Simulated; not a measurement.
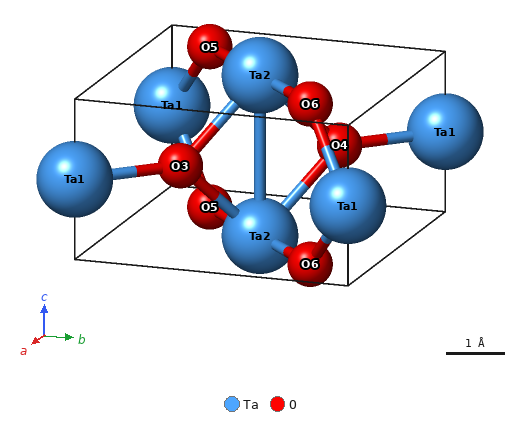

Figure 1. The input geometry of the first run (ball-and-stick view of the cell of the calculation, seen slightly off an axis; atoms are numbered from 1 in the order of the input). An atom can appear more than once, as a periodic image. Near neighbours in the periodic cell (some may lie outside the picture): Ta has 6 O at 2.02 to 2.09 Å and 2 Ta at 2.88 Å; O has 3 Ta at 2.02 to 2.09 Å.

## Two runs on TaO2

System: TaO2 (P4₂/mnm, 6 atoms in the cell).
Method of the first run: DFT LDA, scalar-relativistic, plane waves, PAW, no spin polarisation.

The structure derives from a Materials Project entry. Text and figures count atoms from 1; the logs count them from 0 in places.

## Input, the first run
```yaml
crystal:
  lattice:
    - [5.007146, 0.0, 0.0]
    - [0.0, 5.007146, 0.0]
    - [0.0, 0.0, 2.876101]
  atoms:
    - { symbol: Ta, position: [0.0, 0.0, 0.5] }
    - { symbol: Ta, position: [0.5, 0.5, 0.0] }
    - { symbol: O, position: [0.714724, 0.285276, 0.5] }
    - { symbol: O, position: [0.285276, 0.714724, 0.5] }
    - { symbol: O, position: [0.214724, 0.214724, 0.0] }
    - { symbol: O, position: [0.785276, 0.785276, 0.0] }
basis:
  ecutwfc: 420
kpoints:
  mp_grid: { grid: [8, 8, 12] }
hamiltonian:
  xc: lda
scf:
  occupations: { method: gaussian, width: 0.1 }
output:
  forces: true
  stress: true
  eigenvalues: true
```

Launched with:
```bash
dft run input.yaml --threads 1 --pin off --max-ram 2560MiB --backend cpu --events-out ev --progress --plain --runs-dir out
```

Hardware: 1 thread of Intel Xeon @ 2.50GHz (Skylake/Cascade Lake), 32 GiB of memory available, shared host.

## Output, shortened to warnings, some set-up lines, iterations and results (the first run)
```
Basis set: ecut = 420 eV, 1413 PW (Γ)
Symmetry: 16 space group operations
k-points: 105 of 768
Initial density: superposition of atomic densities (neutral atoms: chi_scale 0, normalization atom), corrected by the library's trained network
[...]
SCF iter   1: F=—  HF=-21592.171119 eV  |F-HF|=—  |Δ(HF+E_count)|=         —  Δρ=1.91e-2  dr2=2.28e-1  ethr=1.77e-3  ⟨swp⟩=5.4  Hψ=13790  notcnv=0  defer=3
SCF iter   2: F=—  HF=-21592.138540 eV  |F-HF|=—  |Δ(HF+E_count)|=   3.26e-2  Δρ=1.34e-2  dr2=7.52e-2  ethr=4.56e-4  ⟨swp⟩=2.0  Hψ=6293  notcnv=0  defer=105
SCF iter   3: F=—  HF=-21592.117943 eV  |F-HF|=—  |Δ(HF+E_count)|=   2.06e-2  Δρ=1.45e-3  dr2=1.37e-3  ethr=1.50e-4  ⟨swp⟩=2.0  Hψ=5425  notcnv=0  defer=105
SCF iter   4: F=—  HF=-21592.117687 eV  |F-HF|=—  |Δ(HF+E_count)|=   2.55e-4  Δρ=2.64e-4  dr2=5.37e-5  ethr=2.74e-6  ⟨swp⟩=2.0  Hψ=4375  notcnv=0  defer=105
SCF iter   5: F=—  HF=-21592.117673 eV  |F-HF|=—  |Δ(HF+E_count)|=   1.44e-5  Δρ=6.15e-5  dr2=1.42e-6  ethr=1.07e-7  ⟨swp⟩=2.3  Hψ=5037  notcnv=0  defer=105
SCF iter   6: F=-21592.117673 eV  HF=-21592.117673 eV  |F-HF|=6.09e-9  |Δ(HF+E_count)|=   3.10e-7  Δρ=9.62e-6  dr2=3.19e-8  ethr=2.00e-10  ⟨swp⟩=9.9  Hψ=16151  notcnv=0
SCF 1 converged in 6 iterations: F = -21592.117673 eV  dr2 = 3.19e-8
SCF converged after 6 iterations
Free energy (F): -21592.117673 eV
Harris-Foulkes:  -21592.117673 eV  (|F-HF|=6.09e-9)
Internal energy: -21592.100688 eV  (E = F + TS)
E sigma→0 (E₀):  -21592.109181 eV
Entropy (-TS):   -0.016986 eV (-2.831 meV/atom)
Fermi energy:    12.826107 eV
--- Per-component energies (eV) ---
  E_band       = -370.350320
  E_kinetic    = 1423.664313
  E_local      = -2885.726768  (includes V_loc(G=0)·N_el)
  E_nonlocal   = 238.676078
  E_hartree    = 1006.595216
  E_xc         = -720.539747
  E_vxc        = -776.987012  (∫ρ·V_xc dr)
  E_paw        = -16886.293283  (= ΣΔE_a)
  E_vpaw       = -383.173773  (= ΣTr[D̂ρ^β])
  E_aug_tail   = 0.010550  (compensation charges beyond the density's cutoff)
  E_ewald      = -3769.392539
  E_core_change = 0.905492  (= ΣΔE_core)
  E_smearing   = -0.016986  (= −TS)
  E_closure    = -0.000000  (closes the sum)
  Σ components = -21592.117673   (vs F -21592.117673, Δ=0.00e0)
--- Forces (eV/Å), atoms counted from 1 ---
  atom   1  Ta     0.00000000    -0.00000000     0.00000000
  atom   2  Ta     0.00000000     0.00000000     0.00000000
  atom   3  O     -0.18985917     0.18985917     0.00000000
  atom   4  O      0.18985917    -0.18985917     0.00000000
  atom   5  O     -0.18985917    -0.18985917     0.00000000
  atom   6  O      0.18985917     0.18985917     0.00000000
  max |Σ_I F_I| component: 5.55e-17 eV/Å
--- Stress (GPa, compression-positive) ---
      -13.995511       0.000000       0.000000
        0.000000     -13.995511       0.000000
        0.000000       0.000000     -13.979715
  P = ⅓ Tr σ = -13.9902 GPa (-139.902 kbar)
```

The second run used a changed input.

## The two runs side by side

| quantity | the first run | the second run |
| --- | --- | --- |
| outcome | converged | converged |
| free energy per atom (eV) | −3598.6863 | −3689.9605 |
| energy per atom, smearing taken to zero (eV) | −3598.6849 | −3689.9592 |
| gap on the mesh (eV) | 0.00 | 0.00 |
| pressure (GPa) | −13.99 | −1.12 |
| largest force (eV/Å) | 0.269 | 0.078 |
| SCF iterations | 6 | 6 |
| irreducible k-points | 105 | 105 |
| plane waves at Γ | 1413 | 1413 |
| wall time (shared host) | 12 s | 12 s |

Which change of the input explains these differences?

The change (lines with − go, lines with + come):
```diff
-  xc: lda
+  xc: pbe
```

The total energies belong to different methods, so their difference says nothing on which is more stable or more accurate. The pressure goes from −13.99 to −1.12 GPa. The largest force goes from 0.269 to 0.078 eV/Å. The functional changes from LDA to PBE. Along LDA, PBEsol, PBE and RPBE the binding weakens and the preferred volume grows, so the same cell is under more pressure with the later ones. The number of SCF iterations is the same.

## Output, shortened to warnings, some set-up lines, iterations and results (the second run)
```
Basis set: ecut = 420 eV, 1413 PW (Γ), exchange–correlation on 72×72×40 points (8 copies of the dense FFT grid, shifted against one another)
Symmetry: 16 space group operations
k-points: 105 of 768
Initial density: superposition of atomic densities (neutral atoms: chi_scale 0, normalization atom), corrected by the library's trained network
[...]
SCF iter   1: F=—  HF=-22139.764160 eV  |F-HF|=—  |Δ(HF+E_count)|=         —  Δρ=5.18e-3  dr2=1.05e-2  ethr=1.77e-3  ⟨swp⟩=5.5  Hψ=13778  notcnv=0  defer=3
SCF iter   2: F=—  HF=-22139.763168 eV  |F-HF|=—  |Δ(HF+E_count)|=   9.92e-4  Δρ=1.59e-3  dr2=8.69e-4  ethr=2.11e-5  ⟨swp⟩=2.9  Hψ=6842  notcnv=0  defer=3
SCF iter   3: F=—  HF=-22139.763033 eV  |F-HF|=—  |Δ(HF+E_count)|=   1.35e-4  Δρ=4.46e-4  dr2=1.08e-4  ethr=1.74e-6  ⟨swp⟩=2.0  Hψ=4986  notcnv=0  defer=3
SCF iter   4: F=—  HF=-22139.763032 eV  |F-HF|=—  |Δ(HF+E_count)|=   1.24e-6  Δρ=1.23e-4  dr2=7.08e-6  ethr=2.15e-7  ⟨swp⟩=2.0  Hψ=4914  notcnv=0  defer=3
SCF iter   5: F=—  HF=-22139.762997 eV  |F-HF|=—  |Δ(HF+E_count)|=   3.50e-5  Δρ=2.68e-5  dr2=2.89e-7  ethr=1.42e-8  ⟨swp⟩=2.0  Hψ=4523  notcnv=0  defer=3
SCF iter   6: F=-22139.762997 eV  HF=-22139.762997 eV  |F-HF|=6.71e-9  |Δ(HF+E_count)|=   3.45e-7  Δρ=6.13e-6  dr2=1.60e-8  ethr=2.00e-10  ⟨swp⟩=8.9  Hψ=14052  notcnv=0
SCF 1 converged in 6 iterations: F = -22139.762997 eV  dr2 = 1.60e-8
SCF converged after 6 iterations
Free energy (F): -22139.762997 eV
Harris-Foulkes:  -22139.762997 eV  (|F-HF|=6.71e-9)
Internal energy: -22139.747262 eV  (E = F + TS)
E sigma→0 (E₀):  -22139.755129 eV
Entropy (-TS):   -0.015735 eV (-2.623 meV/atom)
Fermi energy:    13.313338 eV
--- Per-component energies (eV) ---
  E_band       = -352.954152
  E_kinetic    = 1430.570342
  E_local      = -2877.061022  (includes V_loc(G=0)·N_el)
  E_nonlocal   = 219.826808
  E_hartree    = 1012.640108
  E_xc         = -730.382566
  E_vxc        = -782.457645  (∫ρ·V_xc dr)
  E_paw        = -17425.958790  (= ΣΔE_a)
  E_vpaw       = -369.125648  (= ΣTr[D̂ρ^β])
  E_aug_tail   = 0.010396  (compensation charges beyond the density's cutoff)
  E_ewald      = -3769.392539
  E_smearing   = -0.015735  (= −TS)
  E_closure    = -0.000000  (closes the sum)
  Σ components = -22139.762997   (vs F -22139.762997, Δ=0.00e0)
--- Forces (eV/Å), atoms counted from 1 ---
  atom   1  Ta     0.00000000    -0.00000000     0.00000000
  atom   2  Ta     0.00000000     0.00000000     0.00000000
  atom   3  O     -0.05507160     0.05507160     0.00000000
  atom   4  O      0.05507160    -0.05507160     0.00000000
  atom   5  O     -0.05507160    -0.05507160     0.00000000
  atom   6  O      0.05507160     0.05507160     0.00000000
  max |Σ_I F_I| component: 0.00e0 eV/Å
--- Stress (GPa, compression-positive) ---
       -1.123752       0.000000       0.000000
        0.000000      -1.123752       0.000000
        0.000000       0.000000      -1.124222
  P = ⅓ Tr σ = -1.1239 GPa (-11.239 kbar)
```

For both runs: Spin–orbit coupling is left out, which matters for Ta. For the first run: The cell is under a tension of 14.0 GPa at this level, so it is not at its equilibrium volume.
